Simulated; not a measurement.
# How the atoms sit in Ca₄Al₆O₁₃

Ca₄Al₆O₁₃ (space group I4̄3m, No. 217), a = 8.784 Å. This is the relaxed structure, by PBEsol.

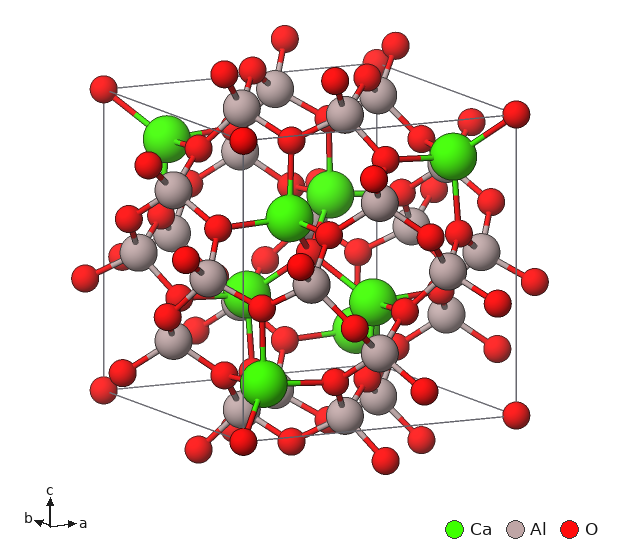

Thin lines mark the conventional cell. Atoms beyond the cell are drawn where they complete the neighbours of those inside.

## Read from the plot

1. How many O atoms surround each Ca, and how far away?
2. How many O atoms surround each Al, and how are they arranged?

## Answers

1. Four O, 2.24–2.33 Å away.
2. Four O, at the corners of a tetrahedron, 1.76 Å away.

The structure is taken as given: this run doesn't tell whether it is the form that the compound takes at room conditions.

Measured cost: 37 s on 4 threads of Arm Neoverse V2, shared host (cell relaxation, PBEsol, Ca4Al6O13, 23 atoms, k-mesh 5×5×5, cutoff 420 eV).
